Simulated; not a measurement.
**MgMe(SMe) (C₂H₆MgS): one molecule under many settings**

How do the results and run time of MgMe(SMe) (C₂H₆MgS) respond when the settings are drawn wide?

Computed with an electronic-structure code, Gaussian basis. Level: the settings change from run to run.

## (1) The geometry

The geometry comes from an earlier relaxation with PBE-D4/def2-SVP; it is a stationary point, not always the lowest conformer.

10 atoms, charge 0, spin multiplicity 1.

Atoms are counted from 1 here; the program's logs count them from 0.

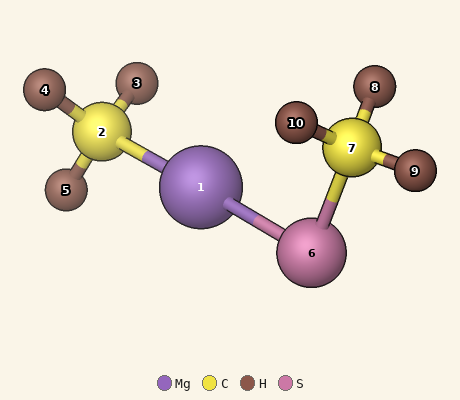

The structure; magnesium purple, carbon yellow, hydrogen brown, sulfur pink; atoms are numbered from 1 in the order of the file.

## (2) B3LYP5/def2-mTZVPP

This run has multiplicity 3.

File in.yaml:

```yaml
crystal:
  periodic: [false, false, false]
  atoms:
    - {symbol: Mg, position_ang: [0.321094, -0.814017, 0.231349]}
    - {symbol: C, position_ang: [0.514367, -1.269004, 2.269881]}
    - {symbol: H, position_ang: [-0.473109, -1.316286, 2.776246]}
    - {symbol: H, position_ang: [1.125241, -0.510775, 2.804399]}
    - {symbol: H, position_ang: [1.007994, -2.253199, 2.418494]}
    - {symbol: S, position_ang: [0.106645, -0.369120, -2.048825]}
    - {symbol: C, position_ang: [-0.545047, 1.361111, -2.083969]}
    - {symbol: H, position_ang: [-1.425791, 1.505424, -1.427012]}
    - {symbol: H, position_ang: [-0.866251, 1.564680, -3.124228]}
    - {symbol: H, position_ang: [0.234837, 2.101196, -1.816335]}
basis:
  gaussian: {orbitals: def2-mTZVPP}
magnetization: {spin_polarized: true, initial_magnetization: 2}
hamiltonian: {xc: {name: B3LYP5}}
scf: {omitted_lower_state_checks: [starts]}
output: {forces: true}
```

On the command line:

```sh
> dft run in.yaml --threads 4 --pin off --events-out ev --progress --plain --max-ram 3916MiB
```

Output:

```text
Functional definition: B3LYP5
  name "B3LYP5"
  cite "Stephens, Devlin, Chabalowski & Frisch, J. Phys. Chem. 98, 11623 (1994) doi:10.1021/j100096a001"
  cite "Becke, Phys. Rev. A 38, 3098 (1988) doi:10.1103/PhysRevA.38.3098"
  cite "Lee, Yang & Parr, Phys. Rev. B 37, 785 (1988) doi:10.1103/PhysRevB.37.785"
  cite "Vosko, Wilk & Nusair, Can. J. Phys. 58, 1200 (1980) doi:10.1139/p80-159"
  parameter a0 = 0.2
  parameter ax = 0.72
  parameter ac = 0.81
  exchange = (1 - a0 - ax)*slater_x + ax*b88_x + a0*exact_x
  correlation = (1 - ac)*vwn5_c + ac*lyp_c
these checks for a lower state are left out or cut short: starts
1032 factors; integrals over basis functions are off by at most 1.2e-3 eV
mean field evaluation 1: about -18433.4053 eV, gradient 5.0e1 eV
mean field evaluation 2: about -18413.7311 eV, gradient 6.9e1 eV
mean field evaluation 4: about -18441.7592 eV, gradient 2.0e1 eV
mean field evaluation 8: about -18445.4073 eV, gradient 6.1e0 eV
mean field evaluation 16: about -18445.9016 eV, gradient 5.7e-2 eV
mean field -18445.90167409 eV, -677.8743834416 hartree, gradient 2.4e-5 eV, S^2 2.005550; 0 other end points of the search recorded, 0 dependent functions left out
the calculation of the forces begins
reference -18445.90197401 eV, -677.8743944633 hartree; 24, 22 occupied and 85, 87 virtual orbitals, 1032 factors
Total energy: -18445.90197401 eV, -677.8743944633 hartree
Atom 0 at     0.321094    -0.814017     0.231349 Å, force    -0.049141    -0.134335     0.769796 eV/Å
Atom 1 at     0.514367    -1.269004     2.269881 Å, force     0.348662    -0.563672     2.547452 eV/Å
Atom 2 at    -0.473109    -1.316286     2.776246 Å, force     0.161670     0.115772    -0.533208 eV/Å
Atom 3 at     1.125241    -0.510775     2.804399 Å, force    -0.190071    -0.110822    -0.499112 eV/Å
Atom 4 at     1.007994    -2.253199     2.418494 Å, force    -0.142915     0.318337    -0.420959 eV/Å
Atom 5 at     0.106645    -0.369120    -2.048825 Å, force    -0.209362     0.776830    -1.747704 eV/Å
Atom 6 at    -0.545047     1.361111    -2.083969 Å, force    -0.513477     0.443450    -0.385535 eV/Å
Atom 7 at    -1.425791     1.505424    -1.427012 Å, force     0.544221    -0.224688    -0.126993 eV/Å
Atom 8 at    -0.866251     1.564680    -3.124228 Å, force     0.280648    -0.120627     0.461080 eV/Å
Atom 9 at     0.234837     2.101196    -1.816335 Å, force    -0.230237    -0.500247    -0.064817 eV/Å
Dipole moment:    -0.192274     0.379848    -0.219641 e Å
Checks for a lower state left out: starts
```

Run time: 8.1 s. Hardware: 4 threads of Intel Xeon at 2.50GHz, shared host.

Largest force 2.632 eV/Å, dipole 2.30 D, ⟨S²⟩ 2.006.

## (3) wB97X-V/6-31++G**

This run has charge +1, multiplicity 2, coordinates scaled by 1.05, relativity set to none.

File in.yaml:

```yaml
crystal:
  periodic: [false, false, false]
  atoms:
    - {symbol: Mg, position_ang: [0.337149, -0.854718, 0.242916]}
    - {symbol: C, position_ang: [0.540085, -1.332454, 2.383375]}
    - {symbol: H, position_ang: [-0.496765, -1.382100, 2.915059]}
    - {symbol: H, position_ang: [1.181503, -0.536314, 2.944619]}
    - {symbol: H, position_ang: [1.058394, -2.365859, 2.539419]}
    - {symbol: S, position_ang: [0.111977, -0.387576, -2.151266]}
    - {symbol: C, position_ang: [-0.572299, 1.429166, -2.188167]}
    - {symbol: H, position_ang: [-1.497080, 1.580695, -1.498363]}
    - {symbol: H, position_ang: [-0.909564, 1.642914, -3.280440]}
    - {symbol: H, position_ang: [0.246579, 2.206256, -1.907152]}
basis:
  gaussian: {orbitals: "6-31++G**"}
total_charge: 1
magnetization: {spin_polarized: true, initial_magnetization: 1}
hamiltonian: {xc: {name: wB97X-V}, pseudopotentials: {relativity: none}}
scf: {omitted_lower_state_checks: [starts]}
output: {forces: true}
```

Launched as before.

Output:

```text
Functional definition: wB97X-V
  name "wB97X-V"
  cite "Mardirossian & Head-Gordon, Phys. Chem. Chem. Phys. 16, 9904 (2014) doi:10.1039/C3CP54374A"
  cite "Becke, J. Chem. Phys. 107, 8554 (1997) doi:10.1063/1.475007"
  cite "Vydrov & Van Voorhis, J. Chem. Phys. 133, 244103 (2010) doi:10.1063/1.3521275"
  parameter omega = 0.3/bohr
  parameter cx = 0.167
  parameter cx1 = 0.603
  parameter cx2 = 1.194
  parameter css0 = 0.556
  parameter css1 = -0.257
  parameter cos0 = 1.219
  parameter cos1 = -1.850
  parameter b = 6.0
  parameter c = 0.01
  exchange = spin_sum(e_x_unif_sr(omega)*poly(b97_u_x, 1 - cx, cx1, cx2)) + cx*exact_x_sr(omega) + exact_x_lr(omega)
  correlation = spin_sum(e_c_pw_same_spin*poly(b97_u_same, css0, css1))
      + integral(e_c_pw_opposite_spin*poly(b97_u_opposite, cos0, cos1)) + vv10(b, c)
these checks for a lower state are left out or cut short: starts
1050 factors; integrals over basis functions are off by at most 1.1e-3 eV
345 factors; integrals over basis functions are off by at most 3.1e-5 eV
mean field evaluation 1: about -18430.3665 eV, gradient 4.3e1 eV
mean field evaluation 2: about -18431.8993 eV, gradient 3.7e1 eV
mean field evaluation 4: about -18439.5101 eV, gradient 9.4e-1 eV
mean field evaluation 8: about -18439.5970 eV, gradient 5.0e-2 eV
mean field evaluation 16: about -18439.5972 eV, gradient 4.7e-3 eV
mean field evaluation 32: about -18439.5972 eV, gradient 2.9e-5 eV
mean field -18439.59719587 eV, -677.6426981405 hartree, gradient 2.9e-5 eV, S^2 0.753437; 0 other end points of the search recorded, 0 dependent functions left out
the calculation of the forces begins
reference -18439.59719206 eV, -677.6426980003 hartree; 23, 22 occupied and 97, 98 virtual orbitals, 1050 factors
Total energy: -18439.59719206 eV, -677.6426980003 hartree
Atom 0 at     0.337149    -0.854718     0.242916 Å, force     0.186185    -0.438842     1.802071 eV/Å
Atom 1 at     0.540085    -1.332454     2.383375 Å, force     0.108037    -0.236232     1.097748 eV/Å
Atom 2 at    -0.496765    -1.382100     2.915059 Å, force     1.731752     0.111964    -0.996928 eV/Å
Atom 3 at     1.181503    -0.536314     2.944619 Å, force    -1.092359    -1.311960    -1.043983 eV/Å
Atom 4 at     1.058394    -2.365859     2.539419 Å, force    -0.881185     1.759643    -0.379183 eV/Å
Atom 5 at     0.111977    -0.387576    -2.151266 Å, force    -0.773104     2.196918    -0.394669 eV/Å
Atom 6 at    -0.572299     1.429166    -2.188167 Å, force    -0.532805     0.603259    -0.646235 eV/Å
Atom 7 at    -1.497080     1.580695    -1.498363 Å, force     1.673892    -0.564971    -0.968432 eV/Å
Atom 8 at    -0.909564     1.642914    -3.280440 Å, force     0.704962    -0.543579     1.870290 eV/Å
Atom 9 at     0.246579     2.206256    -1.907152 Å, force    -1.125376    -1.576201    -0.340679 eV/Å
Dipole moment:    -0.129649     0.361422    -0.500070 e Å
Checks for a lower state left out: starts
```

Run time: 32 s. Hardware: 4 threads of Intel Xeon at 2.50GHz, shared host.

Largest force 2.362 eV/Å, ⟨S²⟩ 0.753.

## (4) revPBE0/aug-cc-pVDZ

Set apart from the defaults: charge +1, multiplicity 2, atoms shaken by 0.03 Å, D3(BJ) dispersion.

File in.yaml:

```yaml
crystal:
  periodic: [false, false, false]
  atoms:
    - {symbol: Mg, position_ang: [0.341796, -0.811146, 0.252369]}
    - {symbol: C, position_ang: [0.518442, -1.237955, 2.285677]}
    - {symbol: H, position_ang: [-0.516728, -1.330227, 2.828446]}
    - {symbol: H, position_ang: [1.111943, -0.528375, 2.799772]}
    - {symbol: H, position_ang: [0.944019, -2.194516, 2.398999]}
    - {symbol: S, position_ang: [0.061580, -0.385191, -2.108276]}
    - {symbol: C, position_ang: [-0.546767, 1.359040, -2.103460]}
    - {symbol: H, position_ang: [-1.438546, 1.455721, -1.460295]}
    - {symbol: H, position_ang: [-0.871595, 1.552434, -3.146556]}
    - {symbol: H, position_ang: [0.213005, 2.105019, -1.828024]}
basis:
  gaussian: {orbitals: aug-cc-pVDZ}
total_charge: 1
magnetization: {spin_polarized: true, initial_magnetization: 1}
hamiltonian: {xc: {name: revPBE0}, dispersion: d3bj}
scf: {omitted_lower_state_checks: [starts]}
output: {forces: true}
```

Same command.

Output:

```text
Functional definition: revPBE0
  name "revPBE0"
  cite "Zhang & Yang, Phys. Rev. Lett. 80, 890 (1998) doi:10.1103/PhysRevLett.80.890"
  cite "Adamo & Barone, J. Chem. Phys. 110, 6158 (1999) doi:10.1063/1.478522"
  cite "Perdew, Burke & Ernzerhof, Phys. Rev. Lett. 77, 3865 (1996) doi:10.1103/PhysRevLett.77.3865"
  parameter a = 0.25
  parameter kappa = 1.245
  parameter beta = 0.06672455060314922
  exchange = (1 - a)*pbe_x(kappa = kappa, mu = beta*pi^2/3) + a*exact_x
  correlation = pbe_c(beta = beta)
these checks for a lower state are left out or cut short: starts
1521 factors; integrals over basis functions are off by at most 1.0e-3 eV
mean field evaluation 1: about -18421.8576 eV, gradient 6.1e1 eV
mean field evaluation 2: about -18386.2492 eV, gradient 8.2e1 eV
mean field evaluation 4: about -18435.3649 eV, gradient 2.3e1 eV
mean field evaluation 8: about -18440.5541 eV, gradient 8.2e-1 eV
mean field evaluation 16: about -18440.5720 eV, gradient 3.7e-2 eV
mean field evaluation 32: about -18440.5746 eV, gradient 1.7e-5 eV
mean field -18440.57462087 eV, -677.6786178466 hartree, gradient 4.7e-6 eV, S^2 0.755298; 0 other end points of the search recorded, 0 dependent functions left out
the calculation of the forces begins
reference -18440.57470115 eV, -677.6786207967 hartree; 23, 22 occupied and 131, 132 virtual orbitals, 1521 factors
Total energy: -18440.96817860 eV, -677.6930808265 hartree
Atom 0 at     0.341796    -0.811146     0.252369 Å, force     0.112955    -0.168444     0.856708 eV/Å
Atom 1 at     0.518442    -1.237955     2.285677 Å, force    -3.310342     0.134868     0.174966 eV/Å
Atom 2 at    -0.516728    -1.330227     2.828446 Å, force     1.603154     0.415114    -1.055693 eV/Å
Atom 3 at     1.111943    -0.528375     2.799772 Å, force     0.807459     1.110278     0.669782 eV/Å
Atom 4 at     0.944019    -2.194516     2.398999 Å, force     0.914466    -1.637486     0.023843 eV/Å
Atom 5 at     0.061580    -0.385191    -2.108276 Å, force    -0.200358     0.829083    -0.416257 eV/Å
Atom 6 at    -0.546767     1.359040    -2.103460 Å, force    -0.481055    -0.247513    -1.021618 eV/Å
Atom 7 at    -1.438546     1.455721    -1.460295 Å, force     0.216835    -0.121623     0.125949 eV/Å
Atom 8 at    -0.871595     1.552434    -3.146556 Å, force     0.169608    -0.012822     0.420103 eV/Å
Atom 9 at     0.213005     2.105019    -1.828024 Å, force     0.167278    -0.301455     0.222218 eV/Å
Dipole moment:    -0.051405     0.284782    -0.327781 e Å
Checks for a lower state left out: starts
```

Run time: 21 s. Hardware: 4 threads of Intel Xeon at 2.50GHz, shared host.

Largest force 3.318 eV/Å, ⟨S²⟩ 0.755.

## (5) LC-wPBE/def2-SVPD

Options: atoms shaken by 0.15 Å.

File in.yaml:

```yaml
crystal:
  periodic: [false, false, false]
  atoms:
    - {symbol: Mg, position_ang: [0.382216, -0.906801, 0.256498]}
    - {symbol: C, position_ang: [0.442126, -1.252439, 2.242165]}
    - {symbol: H, position_ang: [-0.614791, -1.143457, 2.834882]}
    - {symbol: H, position_ang: [1.092671, -0.441711, 2.967906]}
    - {symbol: H, position_ang: [1.131068, -2.426504, 2.302409]}
    - {symbol: S, position_ang: [0.006273, -0.308898, -2.133305]}
    - {symbol: C, position_ang: [-0.540009, 1.221089, -2.308230]}
    - {symbol: H, position_ang: [-1.280452, 1.306656, -1.329183]}
    - {symbol: H, position_ang: [-0.867237, 1.669773, -3.181012]}
    - {symbol: H, position_ang: [-0.082415, 1.978451, -2.089142]}
basis:
  gaussian: {orbitals: def2-SVPD}
hamiltonian: {xc: {name: LC-wPBE}}
```

The command is unchanged.

Output:

```text
Functional definition: LC-wPBE
  name "LC-wPBE"
  cite "Vydrov & Scuseria, J. Chem. Phys. 125, 234109 (2006) doi:10.1063/1.2409292"
  cite "Heyd & Scuseria, J. Chem. Phys. 120, 7274 (2004) doi:10.1063/1.1668634"
  cite "Ernzerhof & Perdew, J. Chem. Phys. 109, 3313 (1998) doi:10.1063/1.476928"
  cite "Perdew, Burke & Ernzerhof, Phys. Rev. Lett. 77, 3865 (1996) doi:10.1103/PhysRevLett.77.3865"
  parent pbe
  parameter omega = 0.4/bohr
  exchange = pbe_x_sr(omega) + exact_x_lr(omega)
  correlation = pbe_c
1200 factors; their error is unknown
613 factors; integrals over basis functions are off by at most 4.1e-5 eV
mean field evaluation 1: about -18431.7801 eV, gradient 3.6e1 eV
mean field evaluation 2: about -18433.5692 eV, gradient 2.7e1 eV
mean field evaluation 4: about -18435.3991 eV, gradient 8.2e-1 eV
mean field evaluation 8: about -18435.4064 eV, gradient 3.7e-2 eV
mean field evaluation 16: about -18435.3562 eV, gradient 5.2e-5 eV
mean field -18435.35624057 eV, -677.4868459078 hartree, gradient 5.2e-5 eV, S^2 0.000000; 0 other end points of the search recorded, 0 dependent functions left out
reference -18435.35624058 eV, -677.4868459082 hartree; 23, 23 occupied and 113, 113 virtual orbitals, 1200 factors
Total energy: -18435.35624058 eV, -677.4868459082 hartree
```

Run time: 4.3 s. Hardware: 4 threads of Intel Xeon at 2.50GHz, shared host.

## (6) All runs side by side

| level | charge | multiplicity | geometry | functions | energy (eV) | time |
| --- | --- | --- | --- | --- | --- | --- |
| B3LYP5/def2-mTZVPP | 0 | 3 | relaxed | 109 | -18445.902 | 8.1 s |
| wB97X-V/6-31++G** | 1 | 2 | scaled | 120 | -18439.597 | 32 s |
| revPBE0/aug-cc-pVDZ | 1 | 2 | shaken | 154 | -18440.968 | 21 s |
| LC-wPBE/def2-SVPD | 0 | 1 | shaken | 136 | -18435.356 | 4.3 s |

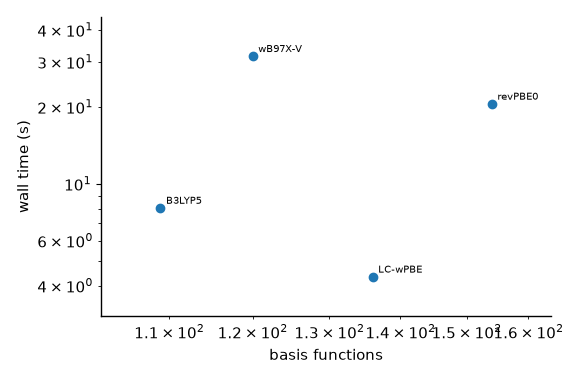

Wall time against the number of basis functions (shared host).

## (7) Outcome

| quantity | value |
| --- | --- |
| runs | 4 |
| quickest | LC-wPBE/def2-SVPD, 4.3 s |
| slowest | wB97X-V/6-31++G**, 32 s |

In words: The runs differ in state or geometry as well as level, so their energies can't be set against each other. Run time spans a factor of 7, from LC-wPBE/def2-SVPD to wB97X-V/6-31++G**. The jobs differ in tasks and options as well as level.
